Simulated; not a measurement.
# Run report: LuVO4, geometry relaxation (part 1 of 2)

The run: geometry relaxation of LuVO4 (12 atoms in the cell). Method and program: DFT PBEsol, scalar-relativistic, plane waves, PAW, no spin polarisation.

The structure derives from a Materials Project entry. Figures and captions count atoms from 1; the log counts them from 0 in places.

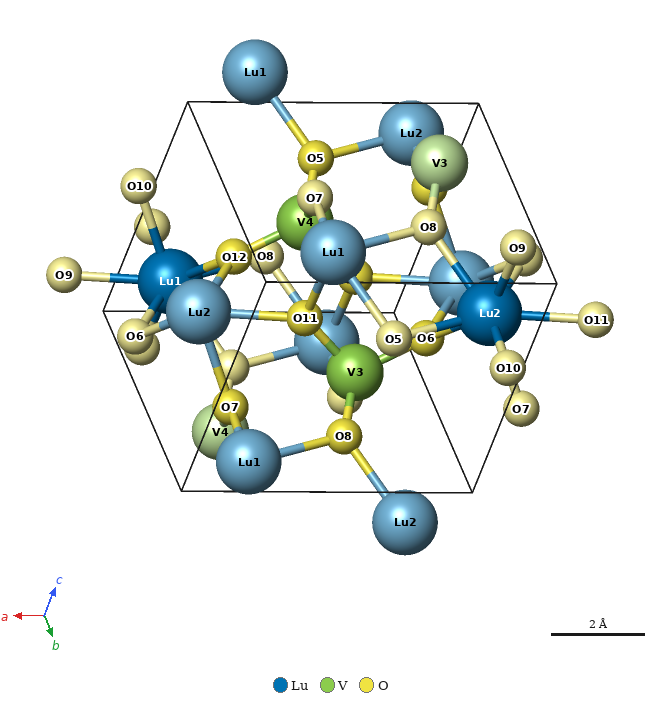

Fig. 1: The starting structure (ball-and-stick view of the cell of the calculation, seen at an oblique angle; neighbours outside the cell are drawn fainter; atoms are numbered from 1 in the order of the input). Near neighbours in the crystal (not all of them lie inside the picture): Lu has 8 O at 2.26 to 2.29 Å; V has 4 O at 1.70 Å; O has 2 Lu at 2.26 to 2.29 Å and 1 V at 1.70 Å.

**Input**
```yaml
crystal:
  lattice:
    - [3.4551402703, -5.3960792895, -0.0267872181]
    - [3.4551402703, 5.3960792895, -0.0267872181]
    - [-3.4275526636, 0.0, 3.4826820232]
  atoms:
    - { symbol: Lu, position: [0.8749986148, 0.1250013852, 0.25] }
    - { symbol: Lu, position: [0.1250013852, 0.8749986148, 0.75] }
    - { symbol: V, position: [0.3750382072, 0.6249617928, 0.25] }
    - { symbol: V, position: [0.6249617928, 0.3750382072, 0.75] }
    - { symbol: O, position: [0.5560393602, 0.1427061575, 0.8561973209] }
    - { symbol: O, position: [0.1427061575, 0.5560393602, 0.3561973209] }
    - { symbol: O, position: [0.8001507235, 0.7135031616, 0.1575235782] }
    - { symbol: O, position: [0.4439606398, 0.8572938425, 0.1438026791] }
    - { symbol: O, position: [0.2864968384, 0.1998492765, 0.3424764218] }
    - { symbol: O, position: [0.1998492765, 0.2864968384, 0.8424764218] }
    - { symbol: O, position: [0.7135031616, 0.8001507235, 0.6575235782] }
    - { symbol: O, position: [0.8572938425, 0.4439606398, 0.6438026791] }
basis:
  ecutwfc: 420
  ecutrho_ratio: 4
kpoints:
  mp_grid: { grid: [6, 6, 8] }
hamiltonian:
  xc: pbesol
scf:
  occupations: { method: gaussian, width: 0.05 }
output:
  forces: true
  stress: true
  eigenvalues: true
relax:
  f_tol: 0.01
  max_steps: 40
  cell: { stress_tol: 0.1, fix: [volume] }
```

Hardware: 4 threads of AMD EPYC (Zen 3), 189 GiB of memory available, shared host.

Launched with:
```bash
dft run input.yaml --threads 4 --pin off --max-ram 10240MiB --backend cpu --events-out ev --progress --plain --runs-dir out
```

**What the program printed**
```
Engine: dft, x86_64-unknown-linux-gnu
Pseudopotentials: kind: paw
Pseudopotential: Lu, paw, valence charge 25, recommended cutoff 420 eV (normal), Lu.paw
Pseudopotential: V, paw, valence charge 13, recommended cutoff 420 eV (normal), V.paw
Pseudopotential: O, paw, valence charge 6, recommended cutoff 420 eV (normal), O.paw
Functional definition: PBEsol
  exchange = pbesol_x
  correlation = pbesol_c
Crystal: 12 atoms, lattice volume = 128.873 Å³
Basis set: ecut = 420 eV, 2535 PW (Γ), exchange–correlation on 90×90×72 points (8 copies of the dense FFT grid, shifted against one another)
Bands: 75, of which v1, the nominal top of the filled ones, is band 62 counted from 1 (61 counted from 0)
Symmetry: 4 space group operations
Space group: C2/c (ITA 15), of the structure as read, at distance tolerance 5.1e-5 Å
k-points: 89 of 288
Non-local potential: Lu, projectors of the file, l = 0: 3, l = 1: 2, l = 2: 2, l = 3: 3
Non-local potential: V, projectors of the file, l = 0: 3, l = 1: 2, l = 2: 3, l = 3: 1
Non-local potential: O, projectors of the file, l = 0: 2, l = 1: 2, l = 2: 1
PAW form: soft (Blöchl's): semilocal exchange-correlation on the pseudo side does not see the compensation charge
PAW frozen core: Lu, regenerated for the run's functional, and the local potential with it (the file was generated under x = pbe(κ = 0.804, μ = 0.2195149727645171), c = pbe(β = 0.06672455060314922))
PAW frozen core: V, regenerated for the run's functional, and the local potential with it (the file was generated under x = pbe(κ = 0.804, μ = 0.2195149727645171), c = pbe(β = 0.06672455060314922))
PAW frozen core: O, regenerated for the run's functional, and the local potential with it (the file was generated under x = pbe(κ = 0.804, μ = 0.2195149727645171), c = pbe(β = 0.06672455060314922))
PAW one-centre angular grid: Lu, 590 points (default); XC on 64 Gauss nodes
PAW one-centre angular grid: V, 590 points (default); XC on 64 Gauss nodes
PAW one-centre angular grid: O, 110 points (default); XC on 64 Gauss nodes
Initial density: superposition of atomic densities (neutral atoms: chi_scale 0, normalization atom), corrected by the library's trained network
Initial wavefunctions: pseudopotential atomic-orbital guess
Functional: x = pbesol(κ = 0.804, μ = 0.12345679012345678), c = pbesol(β = 0.046)
SCF iter   1: F=—  HF=-39495.962441 eV  |F-HF|=—  |Δ(HF+E_count)|=         —  Δρ=1.62e-2  dr2=2.46e-1  ethr=1.77e-3  ⟨swp⟩=6.8  Hψ=30283  notcnv=0  defer=100
preconditioner: auto → Resta (q_TF=auto, 2.711 Å⁻¹)  ε∞=8.7  [insulator: Δε(μ)=2.607 eV  Ē_g=12.007 eV  σ=0.050 eV  W_gap=1.00  n_scr=36 (ndim 8)  ℏωp=33.4 eV  f_vac=0.032  D(μ)=0.00/eV (n_scr^D=0)  ε∞_Penn≈8.7]
SCF iter   2: F=—  HF=-39495.897274 eV  |F-HF|=—  |Δ(HF+E_count)|=   6.52e-2  Δρ=7.30e-3  dr2=7.23e-2  ethr=1.98e-4  ⟨swp⟩=2.7  Hψ=13597  notcnv=0  defer=753
SCF iter   3: F=—  HF=-39495.889792 eV  |F-HF|=—  |Δ(HF+E_count)|=   7.48e-3  Δρ=3.67e-3  dr2=1.69e-2  ethr=5.83e-5  ⟨swp⟩=2.5  Hψ=11608  notcnv=0  defer=753
SCF iter   4: F=—  HF=-39495.887900 eV  |F-HF|=—  |Δ(HF+E_count)|=   1.89e-3  Δρ=1.44e-3  dr2=2.18e-3  ethr=1.37e-5  ⟨swp⟩=2.0  Hψ=10448  notcnv=0  defer=753
SCF iter   5: F=—  HF=-39495.887983 eV  |F-HF|=—  |Δ(HF+E_count)|=   8.30e-5  Δρ=7.56e-4  dr2=7.32e-4  ethr=1.76e-6  ⟨swp⟩=2.0  Hψ=11084  notcnv=0  defer=753
SCF iter   6: F=—  HF=-39495.887827 eV  |F-HF|=—  |Δ(HF+E_count)|=   1.56e-4  Δρ=3.31e-4  dr2=1.51e-4  ethr=5.91e-7  ⟨swp⟩=2.1  Hψ=9486  notcnv=0  defer=753
SCF iter   7: F=—  HF=-39495.887841 eV  |F-HF|=—  |Δ(HF+E_count)|=   1.44e-5  Δρ=2.40e-4  dr2=7.26e-5  ethr=1.22e-7  ⟨swp⟩=2.0  Hψ=10343  notcnv=0  defer=753
SCF iter   8: F=—  HF=-39495.887669 eV  |F-HF|=—  |Δ(HF+E_count)|=   1.72e-4  Δρ=8.92e-5  dr2=1.06e-5  ethr=5.86e-8  ⟨swp⟩=2.2  Hψ=8693  notcnv=0  defer=753
SCF iter   9: F=—  HF=-39495.887668 eV  |F-HF|=—  |Δ(HF+E_count)|=   8.94e-7  Δρ=1.30e-5  dr2=2.23e-7  ethr=8.54e-9  ⟨swp⟩=2.0  Hψ=10103  notcnv=0  defer=753
SCF iter  10: F=-39495.887668 eV  HF=-39495.887668 eV  |F-HF|=1.56e-9  |Δ(HF+E_count)|=   1.61e-8  Δρ=2.21e-6  dr2=6.30e-9  ethr=8.06e-11  ⟨swp⟩=14.1  Hψ=44586  notcnv=0
SCF 1 converged in 10 iterations: F = -39495.887668 eV  dr2 = 6.30e-9
  greatest PAW one-centre occupation: 1.000 electrons in one spin orbital (limit 2), on the V atom at site 3 (counted from 0), in its partial waves of l = 0
relax step   1: F+E_penalty+E_count = -39495.88766832 eV  Δ(F+E_penalty+E_count) = +0.000e0 eV  max|allowed force component| = 4.569e-1 eV/Å  Δτ_max = 0.0000 Å  P = +9.417 GPa  Ω = 128.873 Å³  fix = [volume]  reactions: volume +9.417 GPa  (10 SCF iters, dr2 threshold 1.00e-7 eV, accepted)
Initial density: handed on by an earlier stage of this run
Initial wavefunctions: those handed on with the density
iter 1 solved again at ethr=6.17e-6 eV; its pass at ethr=3.10e-3 eV (dr2=7.65e-3 eV) is discarded
SCF iter   1: F=—  HF=-39495.918571 eV  |F-HF|=—  |Δ(HF+E_count)|=         —  Δρ=1.99e-3  dr2=7.65e-3  ethr=6.17e-6  ⟨swp⟩=2.6  Hψ=30127  notcnv=0
preconditioner: auto → Resta (q_TF=auto, 2.711 Å⁻¹)  ε∞=8.8  [insulator: Δε(μ)=2.638 eV  Ē_g=11.963 eV  σ=0.050 eV  W_gap=1.00  n_scr=36 (ndim 8)  ℏωp=33.4 eV  f_vac=0.030  D(μ)=0.00/eV (n_scr^D=0)  ε∞_Penn≈8.8]
SCF iter   2: F=—  HF=-39495.917898 eV  |F-HF|=—  |Δ(HF+E_count)|=   6.73e-4  Δρ=1.55e-3  dr2=2.40e-3  ethr=6.17e-6  ⟨swp⟩=2.0  Hψ=12430  notcnv=0
SCF iter   3: F=—  HF=-39495.917558 eV  |F-HF|=—  |Δ(HF+E_count)|=   3.40e-4  Δρ=5.86e-4  dr2=6.31e-4  ethr=1.94e-6  ⟨swp⟩=2.7  Hψ=11706  notcnv=0
SCF iter   4: F=—  HF=-39495.917309 eV  |F-HF|=—  |Δ(HF+E_count)|=   2.50e-4  Δρ=2.33e-4  dr2=8.81e-5  ethr=5.09e-7  ⟨swp⟩=1.6  Hψ=6947  notcnv=0
SCF iter   5: F=—  HF=-39495.917299 eV  |F-HF|=—  |Δ(HF+E_count)|=   1.00e-5  Δρ=8.88e-5  dr2=6.80e-6  ethr=7.10e-8  ⟨swp⟩=2.1  Hψ=12547  notcnv=0
SCF iter   6: F=—  HF=-39495.917292 eV  |F-HF|=—  |Δ(HF+E_count)|=   6.65e-6  Δρ=3.72e-5  dr2=1.73e-6  ethr=9.68e-10  ⟨swp⟩=11.1  Hψ=46605  notcnv=0
SCF iter   7: F=-39495.917292 eV  HF=-39495.917292 eV  |F-HF|=1.70e-7  |Δ(HF+E_count)|=   1.76e-7  Δρ=1.10e-5  dr2=2.06e-7  ethr=9.68e-10  ⟨swp⟩=7.8  Hψ=36795  notcnv=0
SCF 2 converged in 7 iterations: F = -39495.917292 eV  dr2 = 2.06e-7
relax step   2: F+E_penalty+E_count = -39495.91729214 eV  Δ(F+E_penalty+E_count) = -2.962e-2 eV  max|allowed force component| = 1.820e-1 eV/Å  Δτ_max = 0.0124 Å  P = +8.113 GPa  Ω = 128.873 Å³  energy of the carried Pulay correction = -3.365e-16 eV  fix = [volume]  reactions: volume +8.113 GPa  (7 SCF iters, dr2 threshold 1.20e-6 eV, accepted)
Basis set: ecut = 420 eV, 2565 PW (Γ), exchange–correlation on 90×90×72 points (8 copies of the dense FFT grid, shifted against one another)
iter 1 solved again at ethr=3.84e-6 eV; its pass at ethr=3.10e-3 eV (dr2=4.76e-3 eV) is discarded
SCF iter   1: F=—  HF=-39495.924521 eV  |F-HF|=—  |Δ(HF+E_count)|=         —  Δρ=1.64e-3  dr2=4.76e-3  ethr=3.84e-6  ⟨swp⟩=3.1  Hψ=32202  notcnv=0
preconditioner: auto → Resta (q_TF=auto, 2.711 Å⁻¹)  ε∞=8.9  [insulator: Δε(μ)=2.579 eV  Ē_g=11.903 eV  σ=0.050 eV  W_gap=1.00  n_scr=36 (ndim 8)  ℏωp=33.4 eV  f_vac=0.029  D(μ)=0.00/eV (n_scr^D=0)  ε∞_Penn≈8.9]
SCF iter   2: F=—  HF=-39495.924161 eV  |F-HF|=—  |Δ(HF+E_count)|=   3.60e-4  Δρ=1.29e-3  dr2=1.68e-3  ethr=3.84e-6  ⟨swp⟩=2.1  Hψ=12252  notcnv=0
SCF iter   3: F=—  HF=-39495.923933 eV  |F-HF|=—  |Δ(HF+E_count)|=   2.28e-4  Δρ=5.13e-4  dr2=4.08e-4  ethr=1.35e-6  ⟨swp⟩=2.2  Hψ=10321  notcnv=0
SCF iter   4: F=—  HF=-39495.923711 eV  |F-HF|=—  |Δ(HF+E_count)|=   2.22e-4  Δρ=1.92e-4  dr2=4.82e-5  ethr=3.29e-7  ⟨swp⟩=2.0  Hψ=8939  notcnv=0
SCF iter   5: F=—  HF=-39495.923704 eV  |F-HF|=—  |Δ(HF+E_count)|=   6.44e-6  Δρ=4.21e-5  dr2=2.20e-6  ethr=3.89e-8  ⟨swp⟩=2.2  Hψ=11975  notcnv=0
SCF iter   6: F=—  HF=-39495.923705 eV  |F-HF|=—  |Δ(HF+E_count)|=   4.85e-7  Δρ=1.94e-5  dr2=4.65e-7  ethr=9.68e-10  ⟨swp⟩=10.2  Hψ=43611  notcnv=0
SCF iter   7: F=-39495.923704 eV  HF=-39495.923704 eV  |F-HF|=8.85e-9  |Δ(HF+E_count)|=   4.35e-7  Δρ=8.85e-6  dr2=8.56e-8  ethr=3.75e-10  ⟨swp⟩=7.4  Hψ=34288  notcnv=0
SCF 3 converged in 7 iterations: F = -39495.923704 eV  dr2 = 8.56e-8
relax step   3: F+E_penalty+E_count = -39495.92370413 eV  Δ(F+E_penalty+E_count) = -6.412e-3 eV  max|allowed force component| = 1.065e-2 eV/Å  Δτ_max = 0.0115 Å  P = +7.210 GPa  Ω = 128.873 Å³  energy of the carried Pulay correction = +2.243e-16 eV  fix = [volume]  reactions: volume +7.210 GPa  (7 SCF iters, dr2 threshold 1.20e-6 eV, accepted)
iter 1 solved again at ethr=1.54e-8 eV; its pass at ethr=3.10e-3 eV (dr2=1.91e-5 eV) is discarded
SCF iter   1: F=—  HF=-39495.923930 eV  |F-HF|=—  |Δ(HF+E_count)|=         —  Δρ=1.69e-4  dr2=1.85e-5  ethr=1.54e-8  ⟨swp⟩=3.0  Hψ=34952  notcnv=0
preconditioner: auto → Resta (q_TF=auto, 2.711 Å⁻¹)  ε∞=8.9  [insulator: Δε(μ)=2.557 eV  Ē_g=11.883 eV  σ=0.050 eV  W_gap=1.00  n_scr=36 (ndim 8)  ℏωp=33.4 eV  f_vac=0.029  D(μ)=0.00/eV (n_scr^D=0)  ε∞_Penn≈8.9]
SCF iter   2: F=—  HF=-39495.923937 eV  |F-HF|=—  |Δ(HF+E_count)|=   6.77e-6  Δρ=1.05e-4  dr2=8.51e-6  ethr=1.49e-8  ⟨swp⟩=2.6  Hψ=11821  notcnv=0
SCF iter   3: F=—  HF=-39495.923762 eV  |F-HF|=—  |Δ(HF+E_count)|=   1.74e-4  Δρ=7.08e-5  dr2=5.53e-6  ethr=6.86e-9  ⟨swp⟩=2.3  Hψ=10461  notcnv=0
SCF iter   4: F=—  HF=-39495.923762 eV  |F-HF|=—  |Δ(HF+E_count)|=   4.95e-7  Δρ=1.36e-5  dr2=2.31e-7  ethr=4.46e-9  ⟨swp⟩=2.0  Hψ=11031  notcnv=0
SCF iter   5: F=—  HF=-39495.923762 eV  |F-HF|=—  |Δ(HF+E_count)|=   1.80e-8  Δρ=6.52e-6  dr2=4.30e-8  ethr=1.86e-10  ⟨swp⟩=2.0  Hψ=12156  notcnv=0
SCF iter   6: F=—  HF=-39495.923762 eV  |F-HF|=—  |Δ(HF+E_count)|=   1.98e-9  Δρ=2.82e-6  dr2=6.73e-9  ethr=5.72e-12  ⟨swp⟩=7.0  Hψ=45738  notcnv=0
SCF iter   7: F=-39495.923762 eV  HF=-39495.923762 eV  |F-HF|=1.24e-10  |Δ(HF+E_count)|=   1.57e-9  Δρ=1.51e-6  dr2=1.80e-9  ethr=5.43e-12  ⟨swp⟩=6.0  Hψ=33204  notcnv=0
SCF 4 converged in 7 iterations: F = -39495.923762 eV  dr2 = 1.80e-9
relax step   4: F+E_penalty+E_count = -39495.92376188 eV  Δ(F+E_penalty+E_count) = -5.775e-5 eV  max|allowed force component| = 2.863e-3 eV/Å  Δτ_max = 0.0017 Å  P = +7.182 GPa  Ω = 128.873 Å³  fix = [volume]  reactions: volume +7.182 GPa  (7 SCF iters, dr2 threshold 7.09e-9 eV, accepted)
Initial wavefunctions: pseudopotential atomic-orbital guess (no wavefunctions were taken with the density)
iter 1 solved again at ethr=2.39e-7 eV; its pass at ethr=3.10e-3 eV (dr2=2.96e-4 eV) is discarded
SCF iter   1: F=—  HF=-39495.923699 eV  |F-HF|=—  |Δ(HF+E_count)|=         —  Δρ=9.23e-5  dr2=3.66e-7  ethr=2.39e-7  ⟨swp⟩=4.7  Hψ=55774  notcnv=0
preconditioner: auto → Resta (q_TF=auto, 2.711 Å⁻¹)  ε∞=8.9  [insulator: Δε(μ)=2.559 eV  Ē_g=11.884 eV  σ=0.050 eV  W_gap=1.00  n_scr=36 (ndim 8)  ℏωp=33.4 eV  f_vac=0.029  D(μ)=0.00/eV (n_scr^D=0)  ε∞_Penn≈8.9]
SCF iter   2: F=—  HF=-39495.923910 eV  |F-HF|=—  |Δ(HF+E_count)|=   2.11e-4  Δρ=4.71e-5  dr2=1.06e-7  ethr=2.95e-10  ⟨swp⟩=3.6  Hψ=17898  notcnv=0
SCF iter   3: F=—  HF=-39495.923921 eV  |F-HF|=—  |Δ(HF+E_count)|=   1.12e-5  Δρ=1.24e-5  dr2=1.77e-7  ethr=8.53e-11  ⟨swp⟩=2.0  Hψ=11006  notcnv=0
SCF iter   4: F=—  HF=-39495.923921 eV  |F-HF|=—  |Δ(HF+E_count)|=   4.12e-8  Δρ=1.79e-6  dr2=1.88e-9  ethr=8.53e-11  ⟨swp⟩=2.3  Hψ=11201  notcnv=0
SCF iter   5: F=-39495.923921 eV  HF=-39495.923921 eV  |F-HF|=1.60e-10  |Δ(HF+E_count)|=   2.91e-9  Δρ=8.37e-7  dr2=4.44e-10  ethr=1.00e-12  ⟨swp⟩=8.6  Hψ=38651  notcnv=0
SCF 5 converged in 5 iterations: F = -39495.923921 eV  dr2 = 4.44e-10
relax step   5: F+E_penalty+E_count = -39495.92392126 eV  Δ(F+E_penalty+E_count) = -1.594e-4 eV  max|allowed force component| = 2.897e-3 eV/Å  Δτ_max = 0.0000 Å  P = +7.188 GPa  Ω = 128.873 Å³  fix = [volume]  reactions: volume +7.188 GPa  stress off target by 5.77e-2 GPa on what of the cell is left free  SCF on the basis re-selected at this cell (its energy is not comparable with the rows above)  (5 SCF iters)
```

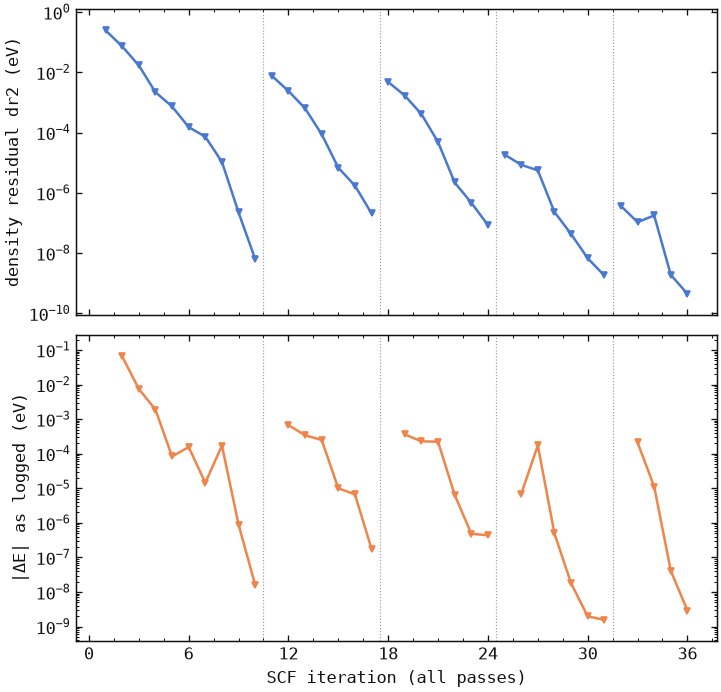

Fig. 2: Convergence of the self-consistent field: density residual dr2 and size of the energy change against the SCF iteration. The dotted lines part the SCF passes of the relaxation: geometry steps, rejected trials and re-solves on a re-selected basis. The 5 passes take 5 to 10 iterations each, 36 in all.

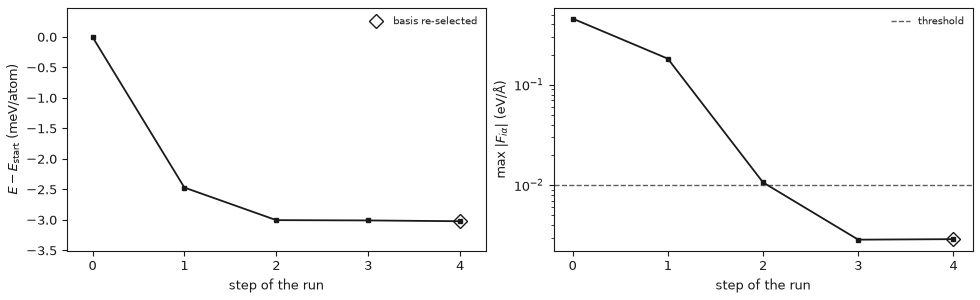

Fig. 3: Progress of the relaxation, step by step (the first geometry is step 0 here and step 1 in the log).

Cost: the PBEsol fixed-volume relaxation behind this (12 atoms in its input) took 2.6 min of wall time on 4 threads of AMD EPYC (Zen 3). The machine was shared, so the time is rough. The program was a development build.
